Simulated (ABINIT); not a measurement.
# Ir: Eliashberg function

Iridium (Ir), cubic, space group Fm3̄m (No. 225); a = 3.867 Å. Computed with PBE in ABINIT: phonons by linear response on 6 × 6 × 6 wavevectors, at the computed lattice constants.

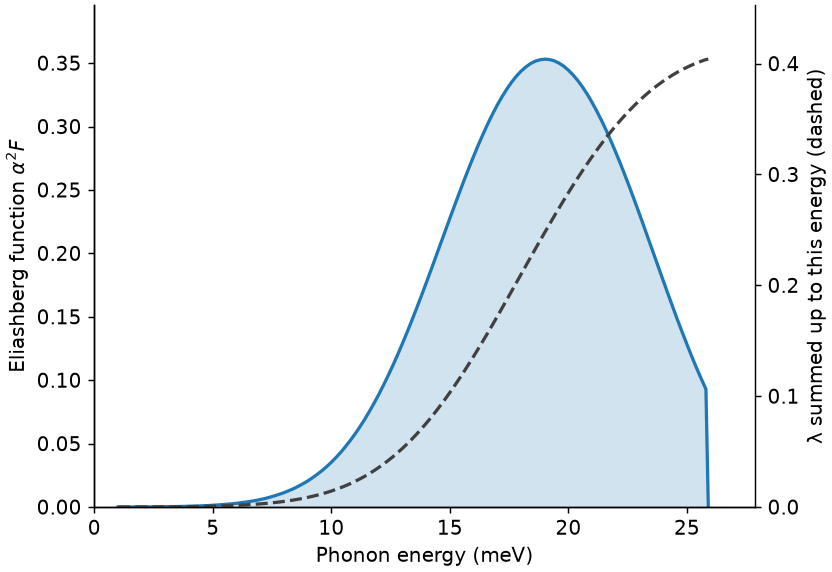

α²F counts the phonons at each energy, weighted by how strongly they scatter electrons at the Fermi level; λ is twice the integral of α²F(ω)/ω. The dashed line ends at λ = 0.41. Half of it comes from phonons under 17.8 meV. The logarithmic mean of the phonon energies, weighted by the coupling, is 17.1 meV. With μ* = 0.1 for the Coulomb repulsion the Allen–Dynes formula turns these numbers into a superconducting transition near 1.0 K, an estimate that depends strongly on λ and μ*. The measured transition lies at 0.11 K.

Spin–orbit coupling is left out; with Ir in the crystal it can change these values noticeably.

Measured cost of this study's runs, whether or not they are used above (ABINIT, PBE, Ir, 1 atom, cutoff 30 Ha), all on 16 MPI ranks of Arm Neoverse V1, shared host:

| run | k-mesh | q-mesh | wall time |
| --- | --- | --- | --- |
| single point | 12×12×12 | – | 4.7 s |
| phonons by linear response | 12×12×12 | 6×6×6 | 33 min |
| electron-phonon coupling | 24×24×24 | 6×6×6 | 65 s |

Each time is that of one step. Some steps read the files of earlier runs, which need not all be listed here.
